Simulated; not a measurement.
# K4Ge23 (Pm-3n) as a reference phase

Aim: the relaxed structure and energy per atom of K4Ge23 (Pm-3n), a reference for formation energies.

Main program and level: unnamed code; plane-wave PAW DFT, PBEsol; relaxation of a reference phase for chemical potentials; PAW set soft_1.

## (1) The starting structure

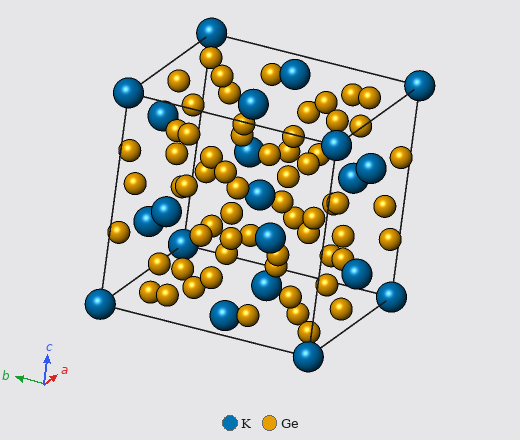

Start, viewed from a free direction; potassium blue, germanium orange. Some periodic images of atoms are drawn too.

The cell holds 54 atoms: 8 K and 46 Ge. Its edges and angles: a = 10.870 Å, b = 10.870 Å, c = 10.870 Å, α = 90.0°, β = 90.0°, γ = 90.0°.

## (2) Reference phase

Cell and atoms are relaxed together, until forces and stress fall under their thresholds.

Input file pbesol/input.yaml:

```yaml
crystal:
  lattice:
    - [10.869511, 0.0, 0.0]
    - [0.0, 10.869511, 0.0]
    - [0.0, 0.0, 10.869511]
  atoms:
    - { symbol: K, position: [0.0, 0.0, 0.0] }
    - { symbol: K, position: [0.5, 0.5, 0.5] }
    - { symbol: K, position: [0.25, 0.5, 0.0] }
    - { symbol: K, position: [0.75, 0.5, 0.0] }
    - { symbol: K, position: [0.5, 0.0, 0.25] }
    - { symbol: K, position: [0.5, 0.0, 0.75] }
    - { symbol: K, position: [0.0, 0.75, 0.5] }
    - { symbol: K, position: [0.0, 0.25, 0.5] }
    - { symbol: Ge, position: [0.25, 0.0, 0.5] }
    - { symbol: Ge, position: [0.75, 0.0, 0.5] }
    - { symbol: Ge, position: [0.0, 0.5, 0.25] }
    - { symbol: Ge, position: [0.0, 0.5, 0.75] }
    - { symbol: Ge, position: [0.5, 0.75, 0.0] }
    - { symbol: Ge, position: [0.5, 0.25, 0.0] }
    - { symbol: Ge, position: [0.18469109, 0.18469109, 0.18469109] }
    - { symbol: Ge, position: [0.68469109, 0.31530891, 0.68469109] }
    - { symbol: Ge, position: [0.68469109, 0.68469109, 0.31530891] }
    - { symbol: Ge, position: [0.31530891, 0.68469109, 0.68469109] }
    - { symbol: Ge, position: [0.81530891, 0.81530891, 0.18469109] }
    - { symbol: Ge, position: [0.18469109, 0.81530891, 0.81530891] }
    - { symbol: Ge, position: [0.81530891, 0.18469109, 0.81530891] }
    - { symbol: Ge, position: [0.31530891, 0.31530891, 0.31530891] }
    - { symbol: Ge, position: [0.81530891, 0.81530891, 0.81530891] }
    - { symbol: Ge, position: [0.31530891, 0.68469109, 0.31530891] }
    - { symbol: Ge, position: [0.31530891, 0.31530891, 0.68469109] }
    - { symbol: Ge, position: [0.68469109, 0.31530891, 0.31530891] }
    - { symbol: Ge, position: [0.18469109, 0.18469109, 0.81530891] }
    - { symbol: Ge, position: [0.81530891, 0.18469109, 0.18469109] }
    - { symbol: Ge, position: [0.18469109, 0.81530891, 0.18469109] }
    - { symbol: Ge, position: [0.68469109, 0.68469109, 0.68469109] }
    - { symbol: Ge, position: [0.0, 0.3063455, 0.11904677] }
    - { symbol: Ge, position: [0.5, 0.38095323, 0.8063455] }
    - { symbol: Ge, position: [0.5, 0.61904677, 0.1936545] }
    - { symbol: Ge, position: [0.61904677, 0.8063455, 0.5] }
    - { symbol: Ge, position: [0.38095323, 0.8063455, 0.5] }
    - { symbol: Ge, position: [0.1936545, 0.5, 0.61904677] }
    - { symbol: Ge, position: [0.8063455, 0.5, 0.61904677] }
    - { symbol: Ge, position: [0.11904677, 0.0, 0.3063455] }
    - { symbol: Ge, position: [0.3063455, 0.11904677, 0.0] }
    - { symbol: Ge, position: [0.6936545, 0.88095323, 0.0] }
    - { symbol: Ge, position: [0.11904677, 0.0, 0.6936545] }
    - { symbol: Ge, position: [0.6936545, 0.11904677, 0.0] }
    - { symbol: Ge, position: [0.88095323, 0.0, 0.3063455] }
    - { symbol: Ge, position: [0.88095323, 0.0, 0.6936545] }
    - { symbol: Ge, position: [0.3063455, 0.88095323, 0.0] }
    - { symbol: Ge, position: [0.0, 0.6936545, 0.88095323] }
    - { symbol: Ge, position: [0.0, 0.3063455, 0.88095323] }
    - { symbol: Ge, position: [0.0, 0.6936545, 0.11904677] }
    - { symbol: Ge, position: [0.8063455, 0.5, 0.38095323] }
    - { symbol: Ge, position: [0.1936545, 0.5, 0.38095323] }
    - { symbol: Ge, position: [0.61904677, 0.1936545, 0.5] }
    - { symbol: Ge, position: [0.38095323, 0.1936545, 0.5] }
    - { symbol: Ge, position: [0.5, 0.61904677, 0.8063455] }
    - { symbol: Ge, position: [0.5, 0.38095323, 0.1936545] }
basis:
  ecutwfc: 420
  xc_grid: 2
hamiltonian:
  xc: pbesol
  pseudopotentials: { kind: paw, paw: { folder: soft_1 }, xc_functional: pbe }
kpoints:
  mp_grid: { grid: [4, 4, 4] }
scf:
  occupations: { method: fermi_dirac, width: 0.05 }
  max_iter: 150
output:
  forces: true
  stress: true
relax:
  f_tol: 0.01
  max_steps: 60
  cell: {}
checkpoint:
  write: "../pbesol.run"
  compress: false
  write_wavefunctions: false
  write_every: 100000
```

The run is started by

```
> dft run input.yaml --threads 4 --pin off --max-ram 7536MiB --backend cpu --events-out ev --progress --plain --runs-dir out
```

Numbers of over 12 decimals in the logs are rounded to 6 here.

The log of the run:

```text
[... repeated set-up lines and file paths are left out, and long positions are rounded to six places ...]
Engine: dft, x86_64-unknown-linux-gnu
Pseudopotentials: kind: paw
Pseudopotential: K, paw, valence charge 9, recommended cutoff 420 eV (normal), soft_1/K.paw
Pseudopotential: Ge, paw, valence charge 14, recommended cutoff 420 eV (normal), soft_1/Ge.paw
Functional definition: PBEsol
  exchange = pbesol_x
  correlation = pbesol_c
Crystal: 54 atoms, lattice volume = 1284.192 Å³
Basis set: ecut = 420 eV, 25173 PW (Γ), exchange–correlation on 150×150×150 points (8 copies of the dense FFT grid, shifted against one another)
Bands: 430, of which v1, the nominal top of the filled ones, is band 358 counted from 1 (357 counted from 0)
Symmetry: 48 space group operations
Space group: Pm-3n (ITA 223), of the structure as read, at distance tolerance 1.1e-4 Å
k-points: 10 of 64
Non-local potential: K, projectors of the file, l = 0: 3, l = 1: 2, l = 2: 2
Non-local potential: Ge, projectors of the file, l = 0: 2, l = 1: 2, l = 2: 3, l = 3: 1
PAW form: soft (Blöchl's): semilocal exchange-correlation on the pseudo side does not see the compensation charge
PAW frozen core: K, regenerated for the run's functional, and the local potential with it (the file was generated under x = pbe(κ = 0.804, μ = 0.219515), c = pbe(β = 0.066725))
PAW frozen core: Ge, regenerated for the run's functional, and the local potential with it (the file was generated under x = pbe(κ = 0.804, μ = 0.219515), c = pbe(β = 0.066725))
PAW one-centre angular grid: K, 110 points (default); XC on 64 Gauss nodes
PAW one-centre angular grid: Ge, 590 points (default); XC on 64 Gauss nodes
Initial density: superposition of atomic densities (chi_scale 0.1, normalization cell, long waves kept (reshape's long-wave potential 0.01 eV rms))
Initial wavefunctions: pseudopotential atomic-orbital guess
Functional: x = pbesol(κ = 0.804, μ = 0.123457), c = pbesol(β = 0.046)
SCF iter   1: F=—  HF=-207797.499540 eV  |F-HF|=—  |Δ(HF+E_count)|=         —  Δρ=3.03e-2  dr2=1.09e1  ethr=3.10e-3  ⟨swp⟩=6.0  Hψ=18235  notcnv=0  defer=202
preconditioner: auto → Kerker (q_TF=auto, 2.475 Å⁻¹)  [metal: Δε(μ)=0.009 eV  Ē_g=21.044 eV  σ=0.050 eV  W_gap=0.04  n_scr=340 (ndim 8)  ℏωp=27.4 eV  f_vac=0.000  D(μ)=27.69/eV (n_scr^D=170)]
SCF iter   2: F=—  HF=-207795.637265 eV  |F-HF|=—  |Δ(HF+E_count)|=    1.86e0  Δρ=1.84e-2  dr2=4.29e0  ethr=1.52e-3  ⟨swp⟩=2.0  Hψ=6403  notcnv=0  defer=466
SCF iter   3: F=—  HF=-207794.945589 eV  |F-HF|=—  |Δ(HF+E_count)|=   6.92e-1  Δρ=5.44e-3  dr2=5.31e-1  ethr=6.00e-4  ⟨swp⟩=3.0  Hψ=7820  notcnv=0  defer=466
SCF iter   4: F=—  HF=-207794.612045 eV  |F-HF|=—  |Δ(HF+E_count)|=   3.34e-1  Δρ=2.53e-3  dr2=1.37e-1  ethr=7.41e-5  ⟨swp⟩=2.2  Hψ=7674  notcnv=0  defer=466
SCF iter   5: F=—  HF=-207794.613901 eV  |F-HF|=—  |Δ(HF+E_count)|=   1.86e-3  Δρ=7.94e-4  dr2=2.29e-2  ethr=1.91e-5  ⟨swp⟩=2.0  Hψ=4332  notcnv=0  defer=466
SCF iter   6: F=—  HF=-207794.611316 eV  |F-HF|=—  |Δ(HF+E_count)|=   2.58e-3  Δρ=2.69e-4  dr2=2.98e-3  ethr=3.20e-6  ⟨swp⟩=2.0  Hψ=7338  notcnv=0  defer=466
SCF iter   7: F=—  HF=-207794.610498 eV  |F-HF|=—  |Δ(HF+E_count)|=   8.18e-4  Δρ=1.07e-4  dr2=6.91e-4  ethr=4.16e-7  ⟨swp⟩=2.0  Hψ=7340  notcnv=0  defer=466
SCF iter   8: F=—  HF=-207794.610397 eV  |F-HF|=—  |Δ(HF+E_count)|=   1.01e-4  Δρ=7.07e-5  dr2=1.05e-4  ethr=9.65e-8  ⟨swp⟩=2.0  Hψ=7371  notcnv=0  defer=466
SCF iter   9: F=—  HF=-207794.610294 eV  |F-HF|=—  |Δ(HF+E_count)|=   1.04e-4  Δρ=3.23e-5  dr2=2.15e-5  ethr=1.46e-8  ⟨swp⟩=2.0  Hψ=7376  notcnv=0  defer=466
SCF iter  10: F=—  HF=-207794.609236 eV  |F-HF|=—  |Δ(HF+E_count)|=   1.06e-3  Δρ=9.84e-6  dr2=2.92e-6  ethr=3.01e-9  ⟨swp⟩=2.0  Hψ=7827  notcnv=0  defer=466
SCF iter  11: F=—  HF=-207794.609236 eV  |F-HF|=—  |Δ(HF+E_count)|=   3.79e-7  Δρ=3.89e-6  dr2=6.39e-7  ethr=4.08e-10  ⟨swp⟩=2.0  Hψ=5037  notcnv=0  defer=466
SCF iter  12: F=-207794.609236 eV  HF=-207794.609236 eV  |F-HF|=4.93e-8  |Δ(HF+E_count)|=   7.38e-8  Δρ=1.31e-6  dr2=7.55e-8  ethr=1.40e-11  ⟨swp⟩=2.2  Hψ=12969  notcnv=0
SCF 1 converged in 12 iterations: F = -207794.609236 eV  dr2 = 7.55e-8
  greatest PAW one-centre occupation: 0.998 electrons in one spin orbital (limit 2), on the Ge atom at site 13 (counted from 0), in its partial waves of l = 2
relax step   1: F+E_penalty+E_count = -207794.60923604 eV  Δ(F+E_penalty+E_count) = +0.000e0 eV  max|allowed force component| = 3.955e-2 eV/Å  Δτ_max = 0.0000 Å  P = +0.112 GPa  Ω = 1284.192 Å³  (12 SCF iters, dr2 threshold 1.00e-7 eV, accepted)
[... the SCF cycles and remarks between the steps are left out from here to the last step ...]
relax step   2: F+E_penalty+E_count = -207794.61442728 eV  Δ(F+E_penalty+E_count) = -5.191e-3 eV  max|allowed force component| = 7.794e-3 eV/Å  Δτ_max = 0.0043 Å  P = +0.038 GPa  Ω = 1285.872 Å³  energy of the carried Pulay correction = -2.198e-4 eV  (5 SCF iters, dr2 threshold 9.78e-8 eV, accepted)
Initial wavefunctions: pseudopotential atomic-orbital guess (no wavefunctions were taken with the density)
iter 1 solved again at ethr=3.50e-8 eV; its pass at ethr=3.10e-3 eV (dr2=2.50e-4 eV) is discarded
SCF iter   1: F=—  HF=-207794.615673 eV  |F-HF|=—  |Δ(HF+E_count)|=         —  Δρ=1.32e-5  dr2=8.23e-8  ethr=3.50e-8  ⟨swp⟩=3.5  Hψ=26776  notcnv=0
SCF iter   2: F=—  HF=-207794.614631 eV  |F-HF|=—  |Δ(HF+E_count)|=   1.04e-3  Δρ=1.68e-6  dr2=3.70e-8  ethr=1.15e-11  ⟨swp⟩=3.0  Hψ=9090  notcnv=0
SCF iter   3: F=—  HF=-207794.614631 eV  |F-HF|=—  |Δ(HF+E_count)|=   1.26e-7  Δρ=1.19e-6  dr2=2.73e-9  ethr=5.17e-12  ⟨swp⟩=2.0  Hψ=7817  notcnv=0
SCF iter   4: F=-207794.614631 eV  HF=-207794.614631 eV  |F-HF|=1.16e-10  |Δ(HF+E_count)|=   8.16e-8  Δρ=1.16e-7  dr2=2.94e-10  ethr=1.00e-12  ⟨swp⟩=4.0  Hψ=12302  notcnv=0
SCF 3 converged in 4 iterations: F = -207794.614631 eV  dr2 = 2.94e-10
relax step   3: F+E_penalty+E_count = -207794.61463087 eV  Δ(F+E_penalty+E_count) = -2.036e-4 eV  max|allowed force component| = 7.790e-3 eV/Å  Δτ_max = 0.0000 Å  P = +0.038 GPa  Ω = 1285.872 Å³  stress off target by 3.80e-2 GPa  SCF on the basis re-selected at this cell (its energy is not comparable with the rows above)  (4 SCF iters)
basis re-selected at this cell: Δ(F+E_penalty+E_count) = -2.036e-4 eV, ΔP = +0.000 GPa vs the last step (what re-selecting the basis moved, of the pressure what is left beyond the Pulay correction that the steps carried, after the strain that the cell walked [...]
SCF converged after 4 iterations
Free energy (F): -207794.614631 eV
Harris-Foulkes:  -207794.614631 eV  (|F-HF|=1.16e-10)
Internal energy: -207794.397444 eV  (E = F + TS)
E sigma→0 (E₀):  -207794.506037 eV
Entropy (-TS):   -0.217187 eV (-4.022 meV/atom)
Fermi energy:    8.459554 eV
--- Per-component energies (eV) ---
  E_band       = -7764.321271
  E_kinetic    = 6297.460440
  E_local      = -111686.246726  (includes V_loc(G=0)·N_el)
  E_nonlocal   = 10149.762874
  E_hartree    = 52668.997703
  E_xc         = -4348.265688
  E_vxc        = -4318.595463  (∫ρ·V_xc dr)
  E_paw        = -96763.789711  (= ΣΔE_a)
  E_vpaw       = -13544.699297  (= ΣTr[D̂ρ^β])
  E_aug_tail   = 0.000574  (compensation charges beyond the density's cutoff)
  E_ewald      = -64155.405130
  E_core_change = 43.088220  (= ΣΔE_core)
  E_smearing   = -0.217187  (= −TS)
  E_closure    = 0.000000  (closes the sum)
  Σ components = -207794.614631   (vs F -207794.614631, Δ=0.00e0)
--- Forces (eV/Å), atoms counted from 1 ---
  atom   1  K      0.00000000    -0.00000000     0.00000000
  atom   2  K     -0.00000000     0.00000000     0.00000000
  atom   3  K      0.00000000    -0.00000000     0.00000000
  atom   4  K      0.00000000     0.00000000    -0.00000000
  atom   5  K     -0.00000000     0.00000000     0.00000000
  atom   6  K      0.00000000    -0.00000000    -0.00000000
  atom   7  K     -0.00000000     0.00000000     0.00000000
  atom   8  K      0.00000000     0.00000000    -0.00000000
  atom   9  Ge    -0.00000000     0.00000000     0.00000000
  atom  10  Ge    -0.00000000    -0.00000000     0.00000000
  atom  11  Ge     0.00000000    -0.00000000    -0.00000000
  atom  12  Ge    -0.00000000     0.00000000     0.00000000
  atom  13  Ge    -0.00000000    -0.00000000    -0.00000000
  atom  14  Ge     0.00000000     0.00000000     0.00000000
  atom  15  Ge    -0.00470107    -0.00470107    -0.00470107
  atom  16  Ge    -0.00470107     0.00470107    -0.00470107
  atom  17  Ge    -0.00470107    -0.00470107     0.00470107
  atom  18  Ge     0.00470107    -0.00470107    -0.00470107
  atom  19  Ge     0.00470107     0.00470107    -0.00470107
  atom  20  Ge    -0.00470107     0.00470107     0.00470107
  atom  21  Ge     0.00470107    -0.00470107     0.00470107
  atom  22  Ge     0.00470107     0.00470107     0.00470107
  atom  23  Ge     0.00470107     0.00470107     0.00470107
  atom  24  Ge     0.00470107    -0.00470107     0.00470107
  atom  25  Ge     0.00470107     0.00470107    -0.00470107
  atom  26  Ge    -0.00470107     0.00470107     0.00470107
  atom  27  Ge    -0.00470107    -0.00470107     0.00470107
  atom  28  Ge     0.00470107    -0.00470107    -0.00470107
  atom  29  Ge    -0.00470107     0.00470107    -0.00470107
  atom  30  Ge    -0.00470107    -0.00470107    -0.00470107
  atom  31  Ge     0.00000000     0.00096607    -0.00779029
  atom  32  Ge     0.00000000     0.00779029     0.00096607
  atom  33  Ge    -0.00000000    -0.00779029    -0.00096607
  atom  34  Ge    -0.00779029     0.00096607     0.00000000
  atom  35  Ge     0.00779029     0.00096607    -0.00000000
  atom  36  Ge    -0.00096607    -0.00000000    -0.00779029
  atom  37  Ge     0.00096607     0.00000000    -0.00779029
  atom  38  Ge    -0.00779029     0.00000000     0.00096607
  atom  39  Ge     0.00096607    -0.00779029     0.00000000
  atom  40  Ge    -0.00096607     0.00779029    -0.00000000
  atom  41  Ge    -0.00779029    -0.00000000    -0.00096607
  atom  42  Ge    -0.00096607    -0.00779029     0.00000000
  atom  43  Ge     0.00779029     0.00000000     0.00096607
  atom  44  Ge     0.00779029    -0.00000000    -0.00096607
  atom  45  Ge     0.00096607     0.00779029    -0.00000000
  atom  46  Ge    -0.00000000    -0.00096607     0.00779029
  atom  47  Ge    -0.00000000     0.00096607     0.00779029
  atom  48  Ge     0.00000000    -0.00096607    -0.00779029
  atom  49  Ge     0.00096607     0.00000000     0.00779029
  atom  50  Ge    -0.00096607    -0.00000000     0.00779029
  atom  51  Ge    -0.00779029    -0.00096607     0.00000000
  atom  52  Ge     0.00779029    -0.00096607    -0.00000000
  atom  53  Ge     0.00000000    -0.00779029     0.00096607
  atom  54  Ge    -0.00000000     0.00779029    -0.00096607
  max |Σ_I F_I| component: 3.17e-17 eV/Å
--- Stress (GPa, compression-positive) ---
        0.038017       0.000000       0.000000
        0.000000       0.038017       0.000000
        0.000000       0.000000       0.038017
  P = ⅓ Tr σ = 0.0380 GPa (0.380 kbar)
--- Relaxed structure (2 steps of the walk, 2 accepted, 1 SCFs on fresh bases) ---
  F+E_penalty+E_count = -207794.61463087 eV   max|allowed force component| = 7.790e-3 eV/Å   (the final SCF, on the basis selected at the relaxed cell)
  cell:  # Å, volume = 1285.8721 Å³
    - [10.874248, 0, 0]
    - [0, 10.874248, 0]
    - [0, 0, 10.874248]
  atoms:
    - { symbol: K, position: [0, 0, 0] }
    - { symbol: K, position: [0.500000, 0.500000, 0.500000] }
    - { symbol: K, position: [0.250000, 0.500000, 0] }
    - { symbol: K, position: [0.750000, 0.500000, 0] }
    - { symbol: K, position: [0.500000, 0, 0.250000] }
    - { symbol: K, position: [0.500000, 0, 0.750000] }
    - { symbol: K, position: [0, 0.750000, 0.500000] }
    - { symbol: K, position: [0, 0.250000, 0.500000] }
    - { symbol: Ge, position: [0.250000, 0, 0.500000] }
    - { symbol: Ge, position: [0.750000, 0, 0.500000] }
    - { symbol: Ge, position: [0, 0.500000, 0.250000] }
    - { symbol: Ge, position: [0, 0.500000, 0.750000] }
    - { symbol: Ge, position: [0.500000, 0.750000, 0] }
    - { symbol: Ge, position: [0.500000, 0.250000, 0] }
    - { symbol: Ge, position: [0.184460, 0.184460, 0.184460] }
    - { symbol: Ge, position: [0.684460, 0.315540, 0.684460] }
    - { symbol: Ge, position: [0.684460, 0.684460, 0.315540] }
    - { symbol: Ge, position: [0.315540, 0.684460, 0.684460] }
    - { symbol: Ge, position: [0.815540, 0.815540, 0.184460] }
    - { symbol: Ge, position: [0.184460, 0.815540, 0.815540] }
    - { symbol: Ge, position: [0.815540, 0.184460, 0.815540] }
    - { symbol: Ge, position: [0.315540, 0.315540, 0.315540] }
    - { symbol: Ge, position: [0.815540, 0.815540, 0.815540] }
    - { symbol: Ge, position: [0.315540, 0.684460, 0.315540] }
    - { symbol: Ge, position: [0.315540, 0.315540, 0.684460] }
    - { symbol: Ge, position: [0.684460, 0.315540, 0.315540] }
    - { symbol: Ge, position: [0.184460, 0.184460, 0.815540] }
    - { symbol: Ge, position: [0.815540, 0.184460, 0.184460] }
    - { symbol: Ge, position: [0.184460, 0.815540, 0.184460] }
    - { symbol: Ge, position: [0.684460, 0.684460, 0.684460] }
    - { symbol: Ge, position: [0, 0.306556, 0.118754] }
    - { symbol: Ge, position: [0.500000, 0.381246, 0.806556] }
    - { symbol: Ge, position: [0.500000, 0.618754, 0.193444] }
    - { symbol: Ge, position: [0.618754, 0.806556, 0.500000] }
    - { symbol: Ge, position: [0.381246, 0.806556, 0.500000] }
    - { symbol: Ge, position: [0.193444, 0.500000, 0.618754] }
    - { symbol: Ge, position: [0.806556, 0.500000, 0.618754] }
    - { symbol: Ge, position: [0.118754, 0, 0.306556] }
    - { symbol: Ge, position: [0.306556, 0.118754, 0] }
    - { symbol: Ge, position: [0.693444, 0.881246, 0] }
    - { symbol: Ge, position: [0.118754, 0, 0.693444] }
    - { symbol: Ge, position: [0.693444, 0.118754, 0] }
    - { symbol: Ge, position: [0.881246, 0, 0.306556] }
    - { symbol: Ge, position: [0.881246, 0, 0.693444] }
    - { symbol: Ge, position: [0.306556, 0.881246, 0] }
    - { symbol: Ge, position: [0, 0.693444, 0.881246] }
    - { symbol: Ge, position: [0, 0.306556, 0.881246] }
    - { symbol: Ge, position: [0, 0.693444, 0.118754] }
    - { symbol: Ge, position: [0.806556, 0.500000, 0.381246] }
    - { symbol: Ge, position: [0.193444, 0.500000, 0.381246] }
    - { symbol: Ge, position: [0.618754, 0.193444, 0.500000] }
    - { symbol: Ge, position: [0.381246, 0.193444, 0.500000] }
    - { symbol: Ge, position: [0.500000, 0.618754, 0.806556] }
    - { symbol: Ge, position: [0.500000, 0.381246, 0.193444] }
```

Elapsed: 3.6 min, on 4 threads of Intel Xeon 6975P-C (Granite Rapids), shared host; peak memory 4.9 GiB.

Little changed from the start: no atom moved by 0.005 Å and no cell edge by 0.1 %.

Numbers from this step:

* energy per atom on the program's zero: -3848.0464 eV

## (3) Outcome

```yaml
formation_energy_from_k_bcc_and_ge_diamond: -0.095 eV/atom
volume_per_atom_start_and_end: 23.78 and 23.81 Å³
cell_vectors_at_the_end_lengths: 10.874, 10.874, 10.874 Å
```

What this shows: The energy per atom is on the program's own zero and has a meaning only in differences between runs alike.

[Logs are printed without paths, hosts, clocks, repeated set-up lines and the standing remarks that a program may print on its own settings, such as how far it seeks lower states.]

[Elemental Th, Pa, Ac and Ra were run at their measured lattice, without relaxation.]

[Hosts, paths, dates, database ids (printed as entryN), source tags and the programs' standing remarks are cut or masked in the printed files.]
